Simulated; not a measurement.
# Molecular dynamics of AlBNH₅S (part 1 of 2)

System: AlBNH₅S, SMILES B[S][AlH][NH2].
Method: RKS BLYP/6-31G*.

The geometry comes from this level: PBE0-D4/def2-TZVP. Figures and captions count atoms from 1; the log counts them from 0 in places.

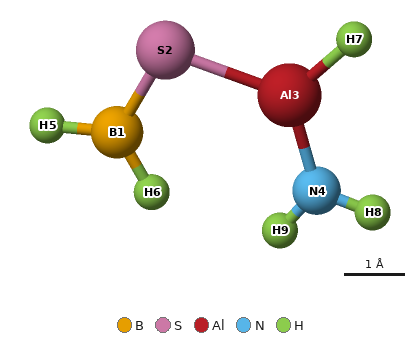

**Figure 1.** The input geometry (ball-and-stick view, seen at an oblique angle; atoms are numbered from 1 in the order of the input). Sticks mark near contacts. Bond lengths as drawn: Al–H 1.58 Å, Al–N 1.76 Å, Al–S 2.21 Å, B–H 1.19 Å, B–S 1.78 Å and H–N 1.01 Å.

The input:
```yaml
crystal:
  periodic: [false, false, false]
  atoms:
    - {symbol: B, position_ang: [-1.774894, 0.850524, 0.026722]}
    - {symbol: S, position_ang: [-1.005907, 0.436301, 1.577258]}
    - {symbol: Al, position_ang: [0.900148, -0.457983, 0.893989]}
    - {symbol: N, position_ang: [1.293313, -0.598037, -0.813867]}
    - {symbol: H, position_ang: [-2.850566, 1.365148, 0.073099]}
    - {symbol: H, position_ang: [-1.255833, 0.632418, -1.026684]}
    - {symbol: H, position_ang: [1.913911, -0.974877, 1.984200]}
    - {symbol: H, position_ang: [2.152997, -1.000682, -1.150533]}
    - {symbol: H, position_ang: [0.715232, -0.299111, -1.581284]}
basis:
  gaussian: {orbitals: "6-31G*"}
hamiltonian: {xc: {name: BLYP}}
md: {timestep: 0.5 fs, n_steps: 20, ensemble: nvt_nose_hoover, temperature: 300, initial_velocities: maxwell_boltzmann, seed: 957}
```

Command:
```bash
dft run in.yaml --threads 2 --pin off --events-out ev --progress --plain --max-ram 4352MiB
```

Log:
```
Functional definition: BLYP
  name "BLYP"
  cite "Becke, Phys. Rev. A 38, 3098 (1988) doi:10.1103/PhysRevA.38.3098"
  cite "Lee, Yang & Parr, Phys. Rev. B 37, 785 (1988) doi:10.1103/PhysRevB.37.785"
  parameter beta = 0.0042
  parameter a = 0.04918
  parameter b = 0.132
  parameter c = 0.2533
  parameter d = 0.349
  exchange = b88_x(beta = beta)
  correlation = lyp_c(a = a, b = b, c = c, d = d)
963 factors; their error is unknown
mean field evaluation 1: about -19669.0848 eV, gradient 7.1e1 eV
mean field evaluation 2: about -19618.4823 eV, gradient 1.3e2 eV
mean field evaluation 4: about -19679.4843 eV, gradient 1.2e1 eV
mean field evaluation 8: about -19679.9917 eV, gradient 9.0e-2 eV
mean field evaluation 16: about -19679.9501 eV, gradient 2.6e-5 eV
mean field -19679.95007340 eV, -723.2248256483 hartree, gradient 2.6e-5 eV, S^2 0.000000; 0 other end points of the search recorded, 0 dependent functions left out
the calculation of the forces begins
reference -19679.95042197 eV, -723.2248384577 hartree; 23, 23 occupied and 55, 55 virtual orbitals, 963 factors
md step     0: t =     0.00 fs  T =   300.0 K  F+E_penalty+E_count = -19679.95007340 eV  E_kin = 0.271446 eV  conserved = -19679.67862741 eV  (27 SCF iters)
these checks for a lower state are left out or cut short: starts, cluster_reference, orbital_swaps, neighbouring_geometries, increment
963 factors; their error is unknown
mean field -19679.94681573 eV, -723.2247059312 hartree, gradient 1.9e-5 eV, S^2 0.000000; 0 other end points of the search recorded, 0 dependent functions left out
[... from here on the field's lines of each further geometry are left out, up to the last ...]
md step     1: t =     0.50 fs  T =   296.6 K  F+E_penalty+E_count = -19679.94681573 eV  E_kin = 0.268340 eV  conserved = -19679.67847535 eV  (30 SCF iters)
md step     2: t =     1.00 fs  T =   281.8 K  F+E_penalty+E_count = -19679.93312121 eV  E_kin = 0.255002 eV  conserved = -19679.67811995 eV  (30 SCF iters)
md step     3: t =     1.50 fs  T =   261.6 K  F+E_penalty+E_count = -19679.91441480 eV  E_kin = 0.236682 eV  conserved = -19679.67773437 eV  (30 SCF iters)
md step     4: t =     2.00 fs  T =   242.2 K  F+E_penalty+E_count = -19679.89662603 eV  E_kin = 0.219153 eV  conserved = -19679.67747650 eV  (30 SCF iters)
md step     5: t =     2.50 fs  T =   228.1 K  F+E_penalty+E_count = -19679.88377535 eV  E_kin = 0.206377 eV  conserved = -19679.67740664 eV  (30 SCF iters)
md step     6: t =     3.00 fs  T =   220.5 K  F+E_penalty+E_count = -19679.87700053 eV  E_kin = 0.199532 eV  conserved = -19679.67748310 eV  (30 SCF iters)
md step     7: t =     3.50 fs  T =   218.3 K  F+E_penalty+E_count = -19679.87511361 eV  E_kin = 0.197512 eV  conserved = -19679.67762490 eV  (31 SCF iters)
md step     8: t =     4.00 fs  T =   218.9 K  F+E_penalty+E_count = -19679.87582261 eV  E_kin = 0.198090 eV  conserved = -19679.67776730 eV  (31 SCF iters)
md step     9: t =     4.50 fs  T =   219.9 K  F+E_penalty+E_count = -19679.87676215 eV  E_kin = 0.198931 eV  conserved = -19679.67788012 eV  (30 SCF iters)
md step    10: t =     5.00 fs  T =   219.0 K  F+E_penalty+E_count = -19679.87602989 eV  E_kin = 0.198142 eV  conserved = -19679.67795338 eV  (30 SCF iters)
md step    11: t =     5.50 fs  T =   215.0 K  F+E_penalty+E_count = -19679.87239553 eV  E_kin = 0.194500 eV  conserved = -19679.67798078 eV  (31 SCF iters)
md step    12: t =     6.00 fs  T =   207.3 K  F+E_penalty+E_count = -19679.86541829 eV  E_kin = 0.187570 eV  conserved = -19679.67795501 eV  (31 SCF iters)
md step    13: t =     6.50 fs  T =   196.5 K  F+E_penalty+E_count = -19679.85553325 eV  E_kin = 0.177784 eV  conserved = -19679.67787996 eV  (31 SCF iters)
md step    14: t =     7.00 fs  T =   183.8 K  F+E_penalty+E_count = -19679.84395689 eV  E_kin = 0.166331 eV  conserved = -19679.67778199 eV  (31 SCF iters)
md step    15: t =     7.50 fs  T =   171.0 K  F+E_penalty+E_count = -19679.83225180 eV  E_kin = 0.154727 eV  conserved = -19679.67770732 eV  (30 SCF iters)
md step    16: t =     8.00 fs  T =   159.3 K  F+E_penalty+E_count = -19679.82162195 eV  E_kin = 0.144138 eV  conserved = -19679.67769384 eV  (31 SCF iters)
md step    17: t =     8.50 fs  T =   149.1 K  F+E_penalty+E_count = -19679.81236160 eV  E_kin = 0.134865 eV  conserved = -19679.67773573 eV  (30 SCF iters)
md step    18: t =     9.00 fs  T =   139.8 K  F+E_penalty+E_count = -19679.80396267 eV  E_kin = 0.126457 eV  conserved = -19679.67777625 eV  (31 SCF iters)
md step    19: t =     9.50 fs  T =   131.0 K  F+E_penalty+E_count = -19679.79595273 eV  E_kin = 0.118505 eV  conserved = -19679.67775007 eV  (30 SCF iters)
the calculation of the forces begins
reference -19679.78918384 eV, -723.2189130660 hartree; 23, 23 occupied and 55, 55 virtual orbitals, 963 factors
963 factors; their error is unknown
mean field evaluation 192: about -19679.7888 eV, gradient 5.1e-2 eV
mean field -19679.78883410 eV, -723.2189002132 hartree, gradient 2.1e-5 eV, S^2 0.000000; 1 other end points of the search recorded, 0 dependent functions left out
the calculation of the forces begins
reference -19679.78918384 eV, -723.2189130660 hartree; 23, 23 occupied and 55, 55 virtual orbitals, 963 factors
md step    20: t =    10.00 fs  T =   123.3 K  F+E_penalty+E_count = -19679.78883410 eV  E_kin = 0.111524 eV  conserved = -19679.67764637 eV  (30 SCF iters)
```

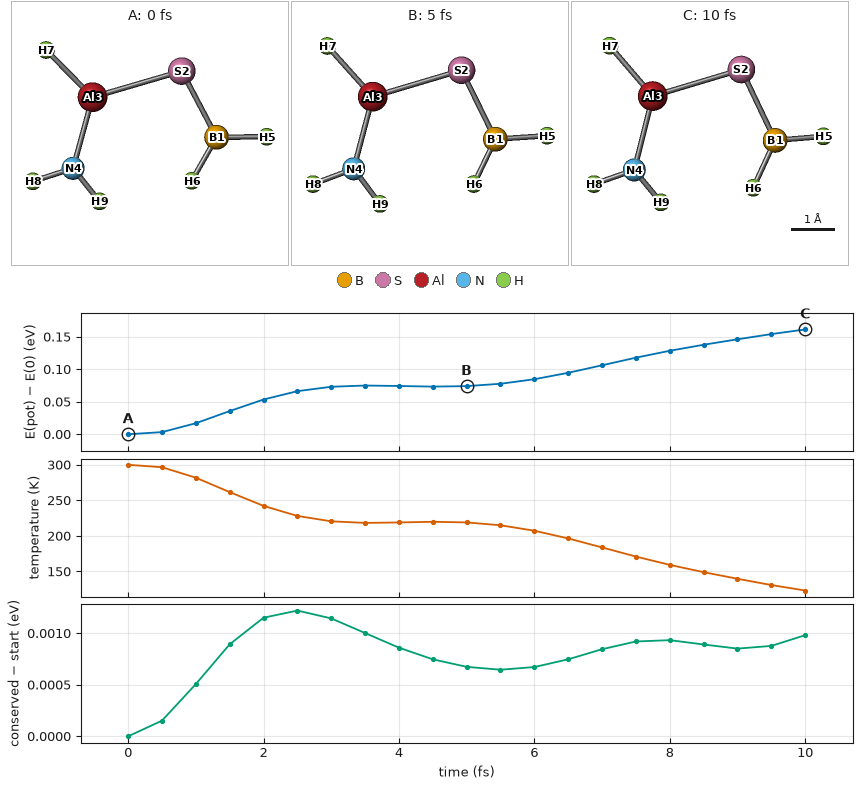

**Figure 2.** Frames of the molecular dynamics (ball-and-stick, seen on its broad side) above the curves, on which the letters mark them. The trajectory kept here has 21 frames over 10 fs. The temperature starts at 300 K, ranges from 123 to 300 K and averages 172 K over the second half. The potential energy ends 0.161 eV above its first value. The conserved quantity stays within 0.0012 eV. After an unweighted best fit of the last frame on the first, the root-mean-square displacement is 0.09 Å.

```
Total energy: -19679.78918384 eV, -723.2189130660 hartree
Atom 0 at    -1.745489     0.837779    -0.055122 Å, force     1.092666    -0.466389     0.232968 eV/Å
Atom 1 at    -0.998841     0.430103     1.609417 Å, force    -0.500223     0.338114    -1.145478 eV/Å
Atom 2 at     0.900639    -0.446950     0.915877 Å, force     0.288725    -0.340684    -0.508634 eV/Å
Atom 3 at     1.266551    -0.586260    -0.855029 Å, force     0.572625    -0.288968     1.359310 eV/Å
Atom 4 at    -2.794998     1.300918     0.074744 Å, force    -1.097834     0.487412    -0.106699 eV/Å
Atom 5 at    -1.276641     0.684193    -1.196953 Å, force    -0.096748    -0.010757     1.023837 eV/Å
Atom 6 at     1.783415    -1.053611     2.087621 Å, force     0.216530     0.003856    -0.160751 eV/Å
Atom 7 at     2.110844    -1.021019    -1.218460 Å, force     0.194762    -0.086419    -0.002303 eV/Å
Atom 8 at     0.671790    -0.312743    -1.607166 Å, force    -0.670502     0.363835    -0.692251 eV/Å
Dipole moment:     0.277626    -0.098820    -0.405246 e Å
```

Trajectory as extended XYZ (Å, eV, eV/Å), 21 frames, from step=0 to step=20:
```
9
Properties=species:S:1:pos:R:3:forces:R:3 step=0 time_fs=0.0 energy=-19679.95007 temperature=300.0
B    -1.7749    0.8505    0.0267   -0.2679   0.1389  -0.3523
S    -1.0059    0.4363    1.5773   -0.0919   0.0260   0.6178
Al    0.9001   -0.4580    0.8940    0.1490  -0.0852   0.4873
N     1.2933   -0.5980   -0.8139    0.0167  -0.0078  -0.0117
H    -2.8506    1.3651    0.0731   -0.1316   0.0637  -0.0201
H    -1.2558    0.6324   -1.0267    0.0293  -0.0097  -0.1502
H     1.9139   -0.9749    1.9842    0.1139  -0.0576   0.1008
H     2.1530   -1.0007   -1.1505    0.5347  -0.2506  -0.2018
H     0.7152   -0.2991   -1.5813   -0.3523   0.1822  -0.4697
9
Properties=species:S:1:pos:R:3:forces:R:3 step=1 time_fs=0.5 energy=-19679.94682 temperature=296.6
B    -1.7712    0.8489    0.0211   -0.6268   0.3010  -0.0048
S    -1.0054    0.4359    1.5790   -0.1198   0.0456   0.4953
Al    0.8998   -0.4572    0.8947    0.2078  -0.1263   0.5188
N     1.2909   -0.5969   -0.8152    0.5662  -0.2744   0.1369
H    -2.8580    1.3667    0.0769    0.1101  -0.0516  -0.0471
H    -1.2640    0.6382   -1.0275    0.1645  -0.0680  -0.3561
H     1.9085   -0.9807    1.9953    0.0728  -0.0297   0.0295
H     2.1549   -1.0036   -1.1609    0.2363  -0.1122  -0.0283
H     0.7205   -0.3041   -1.5802   -0.6110   0.3156  -0.7442
9
Properties=species:S:1:pos:R:3:forces:R:3 step=2 time_fs=1.0 energy=-19679.93312 temperature=281.8
B    -1.7677    0.8473    0.0155   -0.9548   0.4471   0.3362
S    -1.0048    0.4355    1.5807   -0.1480   0.0655   0.3719
Al    0.8995   -0.4564    0.8954    0.2658  -0.1678   0.5488
N     1.2885   -0.5958   -0.8164    1.0505  -0.5082   0.2060
H    -2.8652    1.3682    0.0805    0.3298  -0.1556  -0.0761
H    -1.2718    0.6438   -1.0291    0.2907  -0.1217  -0.5523
H     1.9033   -0.9866    2.0064    0.0319  -0.0012  -0.0426
H     2.1573   -1.0068   -1.1713   -0.0633   0.0286   0.1458
H     0.7244   -0.3083   -1.5809   -0.8026   0.4135  -0.9378
9
Properties=species:S:1:pos:R:3:forces:R:3 step=3 time_fs=1.5 energy=-19679.91441 temperature=261.6
B    -1.7644    0.8458    0.0100   -1.2330   0.5691   0.6485
S    -1.0043    0.4351    1.5825   -0.1762   0.0854   0.2489
Al    0.8992   -0.4556    0.8962    0.3207  -0.2085   0.5750
N     1.2863   -0.5948   -0.8177    1.4072  -0.6792   0.1699
H    -2.8716    1.3693    0.0840    0.5177  -0.2439  -0.1060
H    -1.2789    0.6491   -1.0321    0.3987  -0.1669  -0.7190
H     1.8981   -0.9925    2.0175   -0.0069   0.0270  -0.1131
H     2.1596   -1.0100   -1.1814   -0.3301   0.1555   0.3049
H     0.7263   -0.3116   -1.5838   -0.8980   0.4615  -1.0090
9
Properties=species:S:1:pos:R:3:forces:R:3 step=4 time_fs=2.0 energy=-19679.89663 temperature=242.2
B    -1.7614    0.8445    0.0046   -1.4472   0.6614   0.9099
S    -1.0038    0.4346    1.5843   -0.2038   0.1050   0.1276
Al    0.8990   -0.4548    0.8970    0.3706  -0.2472   0.5950
N     1.2844   -0.5940   -0.8189    1.6011  -0.7710   0.0196
H    -2.8768    1.3698    0.0872    0.6676  -0.3137  -0.1352
H    -1.2850    0.6541   -1.0368    0.4799  -0.2004  -0.8367
H     1.8930   -0.9984    2.0283   -0.0422   0.0540  -0.1802
H     2.1610   -1.0127   -1.1907   -0.5413   0.2575   0.4376
H     0.7260   -0.3137   -1.5891   -0.8845   0.4546  -0.9375
9
Properties=species:S:1:pos:R:3:forces:R:3 step=5 time_fs=2.5 energy=-19679.88377 temperature=228.1
B    -1.7587    0.8433   -0.0006   -1.5883   0.7205   1.1018
S    -1.0033    0.4343    1.5861   -0.2305   0.1242   0.0094
Al    0.8988   -0.4541    0.8979    0.4141  -0.2831   0.6068
N     1.2828   -0.5932   -0.8201    1.6276  -0.7824  -0.2284
H    -2.8804    1.3695    0.0901    0.7762  -0.3637  -0.1626
H    -1.2900    0.6585   -1.0435    0.5279  -0.2202  -0.8893
H     1.8877   -1.0041    2.0386   -0.0727   0.0791  -0.2423
H     2.1612   -1.0149   -1.1990   -0.6837   0.3277   0.5365
H     0.7237   -0.3147   -1.5967   -0.7706   0.3979  -0.7319
9
Properties=species:S:1:pos:R:3:forces:R:3 step=6 time_fs=3.0 energy=-19679.87700 temperature=220.5
B    -1.7564    0.8423   -0.0055   -1.6521   0.7457   1.2128
S    -1.0028    0.4339    1.5880   -0.2560   0.1428  -0.1045
Al    0.8986   -0.4534    0.8989    0.4502  -0.3155   0.6084
N     1.2814   -0.5926   -0.8213    1.5063  -0.7236  -0.5354
H    -2.8821    1.3684    0.0927    0.8421  -0.3934  -0.1871
H    -1.2937    0.6624   -1.0523    0.5402  -0.2255  -0.8677
H     1.8823   -1.0096    2.0484   -0.0976   0.1015  -0.2978
H     2.1598   -1.0163   -1.2060   -0.7511   0.3626   0.5975
H     0.7195   -0.3148   -1.6060   -0.5820   0.3053  -0.4262
```

Time and hardware: the run behind this (9 atoms in its input) needed 28 s of wall time on 2 threads of Arm Neoverse V2. The host was shared, and the program was a development build.
